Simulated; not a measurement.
**Run report: CdS, single-point calculation**

System: CdS (P6₃mc, 4 atoms in the cell).
Method: DFT r2SCAN, scalar-relativistic, plane waves, PAW, no spin polarisation.

The structure derives from an entry of the Crystallography Open Database. Figures and captions count atoms from 1; the log counts them from 0 in places.

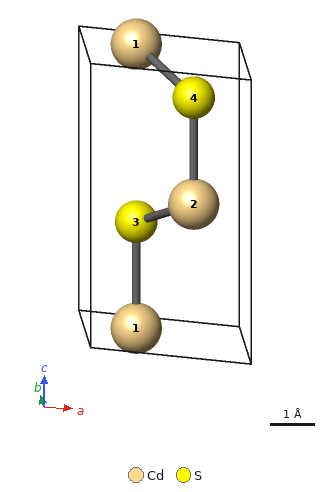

Fig. 1: The structure as given in the input (ball-and-stick view of the cell of the calculation, seen at an oblique angle; atoms are numbered from 1 in the order of the input). An atom can appear more than once, as a periodic image. Near neighbours in the periodic cell (some may lie outside the picture): Cd has 4 S at 2.53 to 2.54 Å; S has 4 Cd at 2.53 to 2.54 Å.

### The input
```yaml
crystal:
  lattice:
    - [4.15, 0.0, 0.0]
    - [-2.075, 3.5940054257, 0.0]
    - [0.0, 0.0, 6.737]
  atoms:
    - { symbol: Cd, position: [0.3333333333, 0.6666666667, 0.0] }
    - { symbol: Cd, position: [0.6666666667, 0.3333333333, 0.5] }
    - { symbol: S, position: [0.3333333333, 0.6666666667, 0.375] }
    - { symbol: S, position: [0.6666666667, 0.3333333333, 0.875] }
basis:
  ecutwfc: 500
kpoints:
  mp_grid: { grid: [6, 6, 4] }
hamiltonian:
  xc: r2scan
scf:
  occupations: { method: gaussian, width: 0.1 }
output:
  forces: true
  stress: true
  eigenvalues: true
```

Command:
```bash
dft run input.yaml --threads 1 --pin off --max-ram 2560MiB --backend cpu --events-out ev --progress --plain --runs-dir out
```

### Log
```
Engine: dft, x86_64-unknown-linux-gnu
Pseudopotentials: kind: paw
Pseudopotential: Cd, paw, valence charge 20, recommended cutoff 500 eV (meta_gga), Cd.paw
Pseudopotential: S, paw, valence charge 6, recommended cutoff 500 eV (meta_gga), S.paw
Functional definition: r2SCAN
  parameter k0 = 0.174
  parameter k1 = 0.065
  parameter a1 = 4.9479
  exchange = r2scan_x(k0 = k0, k1 = k1, a1 = a1)
  correlation = r2scan_c
Crystal: 4 atoms, lattice volume = 100.483 Å³
Basis set: ecut = 500 eV, 2539 PW (Γ), exchange–correlation on 128×128×200 points (64 copies of the dense FFT grid, shifted against one another)
Bands: 32, of which v1, the nominal top of the filled ones, is band 26 counted from 1 (25 counted from 0)
Symmetry: 12 space group operations
Space group: P63mc (ITA 186), of the structure as read, at distance tolerance 4.6e-5 Å
k-points: 21 of 144 (time reversal used)
Non-local potential: Cd, projectors of the file, l = 0: 3, l = 1: 2, l = 2: 2, l = 3: 1
Non-local potential: S, projectors of the file, l = 0: 2, l = 1: 2, l = 2: 2
PAW form: soft (Blöchl's): semilocal exchange-correlation on the pseudo side does not see the compensation charge
PAW frozen core: Cd, regenerated for the run's functional (the file was generated under x = pbe(κ = 0.804, μ = 0.2195149727645171), c = pbe(β = 0.06672455060314922))
PAW frozen core: S, regenerated for the run's functional (the file was generated under x = pbe(κ = 0.804, μ = 0.2195149727645171), c = pbe(β = 0.06672455060314922))
PAW one-centre angular grid: Cd, 590 points (default); XC on 160 Gauss nodes
PAW one-centre angular grid: S, 302 points (default); XC on 160 Gauss nodes
Initial density: superposition of atomic densities (neutral atoms: chi_scale 0, normalization atom), corrected by the library's trained network
Initial wavefunctions: pseudopotential atomic-orbital guess
Functional: x = r2scan, c = r2scan; τ floored in thin density (d = 2e-4 eV/Å³)
SCF iter   1: F=—  HF=-18351.202843 eV  |F-HF|=—  |Δ(HF+E_count)|=         —  Δρ=6.01e-3  dr2=1.91e-2  dr2_τ=3.23e-2  ethr=1.77e-3  ⟨swp⟩=5.9  Hψ=2649  notcnv=0
preconditioner: auto → Resta (q_TF=auto, 2.445 Å⁻¹)  ε∞=4.3  [insulator: Δε(μ)=1.632 eV  Ē_g=12.324 eV  σ=0.100 eV  W_gap=1.00  n_scr=22 (ndim 8)  ℏωp=22.2 eV  f_vac=0.131  D(μ)=0.00/eV (n_scr^D=0)  ε∞_Penn≈4.3]
SCF iter   2: F=—  HF=-18351.224504 eV  |F-HF|=—  |Δ(HF+E_count)|=   2.17e-2  Δρ=3.41e-3  dr2=5.03e-3  dr2_τ=9.48e-4  ethr=3.68e-5  ⟨swp⟩=2.8  Hψ=1434  notcnv=0  defer=34
SCF iter   3: F=—  HF=-18351.226627 eV  |F-HF|=—  |Δ(HF+E_count)|=   2.12e-3  Δρ=7.22e-4  dr2=3.77e-4  dr2_τ=2.23e-5  ethr=9.66e-6  ⟨swp⟩=1.3  Hψ=668  notcnv=0  defer=14
automatic band count: iteration 3 solves 31 bands in place of 32: the levels show a gap, and the empty bands left out lie too high to hold charge; the band table lists the bands solved (type scf.n_extra_bands for more)
SCF iter   4: F=—  HF=-18351.226779 eV  |F-HF|=—  |Δ(HF+E_count)|=   1.51e-4  Δρ=1.42e-4  dr2=2.13e-5  dr2_τ=1.06e-6  ethr=7.25e-7  ⟨swp⟩=2.9  Hψ=1138  notcnv=0  defer=14
SCF iter   5: F=—  HF=-18351.226823 eV  |F-HF|=—  |Δ(HF+E_count)|=   4.38e-5  Δρ=4.69e-5  dr2=2.27e-6  dr2_τ=8.01e-8  ethr=4.09e-8  ⟨swp⟩=2.0  Hψ=976  notcnv=0  defer=14
SCF iter   6: F=—  HF=-18351.226824 eV  |F-HF|=—  |Δ(HF+E_count)|=   1.35e-6  Δρ=8.51e-6  dr2=1.06e-7  dr2_τ=5.58e-9  ethr=4.37e-9  ⟨swp⟩=2.3  Hψ=1037  notcnv=0  defer=14
SCF iter   7: F=-18351.226824 eV  HF=-18351.226824 eV  |F-HF|=2.69e-9  |Δ(HF+E_count)|=   6.07e-8  Δρ=1.91e-6  dr2=3.73e-9  dr2_τ=6.03e-10  ethr=1.92e-10  ⟨swp⟩=7.7  Hψ=2678  notcnv=0
SCF 1 converged in 7 iterations: F = -18351.226824 eV  dr2 = 3.73e-9
  greatest PAW one-centre occupation: 1.002 electrons in one spin orbital (limit 2), on the Cd atom at site 0 (counted from 0), in its partial waves of l = 1
```

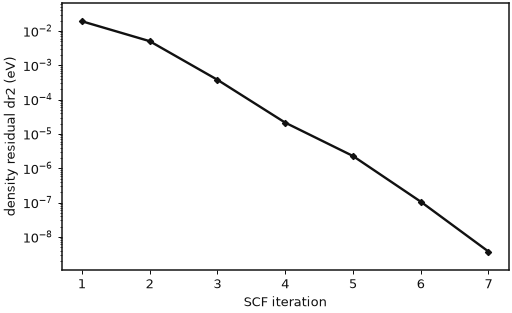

Fig. 2: Convergence of the self-consistent field: density residual dr2 against the SCF iteration. The residual falls at every step.

```
SCF converged after 7 iterations
Free energy (F): -18351.226824 eV
Harris-Foulkes:  -18351.226824 eV  (|F-HF|=2.69e-9)
Internal energy: -18351.226824 eV  (E = F + TS)
E sigma→0 (E₀):  -18351.226824 eV
Fermi energy:    7.294376 eV
--- Per-component energies (eV) ---
  E_band       = -1075.441283
  E_kinetic    = 1224.066725
  E_local      = -8076.663504  (includes V_loc(G=0)·N_el)
  E_nonlocal   = 126.314286
  E_hartree    = 3710.692132
  E_xc         = -520.071470
  E_vxc        = -680.620070  (∫ρ·V_xc dr)
  E_paw        = -9431.823705  (= ΣΔE_a)
  E_vpaw       = -1133.372619  (= ΣTr[D̂ρ^β])
  E_aug_tail   = 0.000013  (compensation charges beyond the density's cutoff)
  E_vtau       = 43.446491  (kinetic-family band-sum trace: ∫τ·v_τ [+ j·A + Jᵃ·Aᵃ] dr)
  E_ewald      = -5382.392226
  E_core_change = -1.349075  (= ΣΔE_core)
  E_smearing   = -0.000000  (= −TS)
  E_closure    = 0.000000  (closes the sum)
  Σ components = -18351.226824   (vs F -18351.226824, Δ=0.00e0)
--- Forces (eV/Å), atoms counted from 1 ---
  atom   1  Cd     0.00000000     0.00000000    -0.07061508
  atom   2  Cd     0.00000000    -0.00000000    -0.07061508
  atom   3  S     -0.00000000     0.00000000     0.07061390
  atom   4  S     -0.00000000    -0.00000000     0.07061390
  max |Σ_I F_I| component: 2.35e-6 eV/Å
--- Stress (GPa, compression-positive) ---
        0.494774       0.000000      -0.000000
        0.000000       0.494774       0.000000
       -0.000000       0.000000       1.074550
  P = ⅓ Tr σ = 0.6880 GPa (6.880 kbar)
--- Band table (eV; the first three rows and the last of 21) ---
  k-point 0: bands = ["-97.5844", "-97.5844", "-57.7481", "-57.7481", "-57.7480", "-57.7480", "-57.7480", "-57.7474", "-6.3225", "-5.8941", "-1.4764", "-1.4540", "-1.4540", "-1.3624", "-1.3624", "-1.0316", "-1.0316", "-0.9429", "-0.9429", "-0.5975", "2.0852", "5.6954", "5.6954", "6.4207", "6.4636", "6.4636", "8.1210", "9.7215", "13.4466", "13.4466", "13.7861"]
  k-point 1: bands = ["-97.5844", "-97.5844", "-57.7481", "-57.7481", "-57.7480", "-57.7480", "-57.7479", "-57.7475", "-6.2581", "-5.9543", "-1.4438", "-1.4438", "-1.4260", "-1.3792", "-1.3792", "-1.0159", "-1.0159", "-0.9531", "-0.9531", "-0.8662", "2.7053", "5.4775", "5.8020", "5.8020", "6.3447", "6.3447", "8.9621", "9.7972", "13.2710", "13.5074", "13.5074"]
  k-point 2: bands = ["-97.5844", "-97.5844", "-57.7480", "-57.7480", "-57.7480", "-57.7480", "-57.7477", "-57.7477", "-6.1042", "-6.1042", "-1.4148", "-1.4148", "-1.4148", "-1.4148", "-1.2342", "-1.2342", "-0.9818", "-0.9818", "-0.9818", "-0.9818", "4.0227", "4.0227", "6.0672", "6.0672", "6.0672", "6.0672", "9.7646", "9.7646", "13.0928", "13.0928", "13.7832"]
  k-point 20: bands = ["-97.5844", "-97.5844", "-57.7484", "-57.7484", "-57.7483", "-57.7483", "-57.7476", "-57.7476", "-5.8004", "-5.8004", "-1.2750", "-1.2750", "-1.2507", "-1.2507", "-1.0267", "-1.0267", "-1.0133", "-1.0133", "-0.4444", "-0.4444", "2.4856", "2.4856", "4.0357", "4.0357", "5.3405", "5.3405", "11.3407", "11.3407", "12.8610", "12.8610", "13.4381"]
```

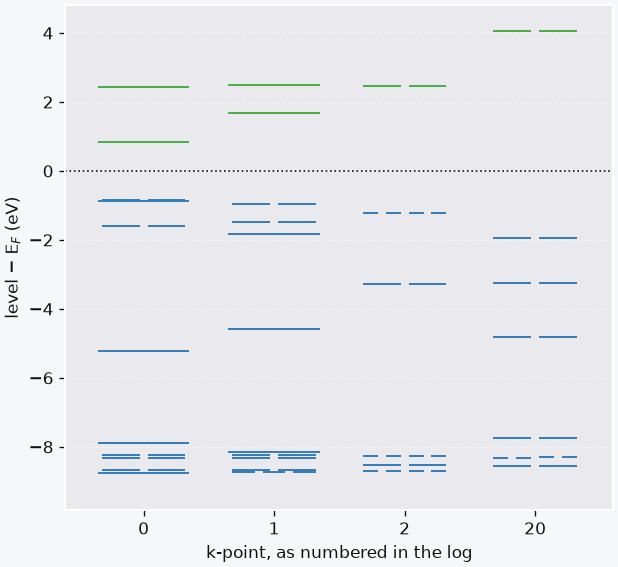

Fig. 3: Kohn–Sham levels near the Fermi level (dotted) at the few k-points that the log prints; levels within 0.02 eV of each other stand side by side. Among these points the highest filled and lowest empty levels are 1.66 eV apart, which is the gap on the mesh.

### Summary

| quantity | value |
| --- | --- |
| outcome | converged |
| space group (tolerance 0.01 Å) | P6₃mc (186) |
| electrons treated | 52 |
| free energy | −18351.2268 eV |
| Fermi energy | 7.294 eV |
| gap on the k-point mesh | 1.66 eV |
| pressure | 0.69 GPa |
| largest force (length of the vector) | 0.071 eV/Å |
| hardware | 1 thread of Intel Xeon @ 2.50GHz (Skylake/Cascade Lake), 189 GiB of memory available, shared host |
| wall time | 25 s |
| peak memory | 0.56 GiB |
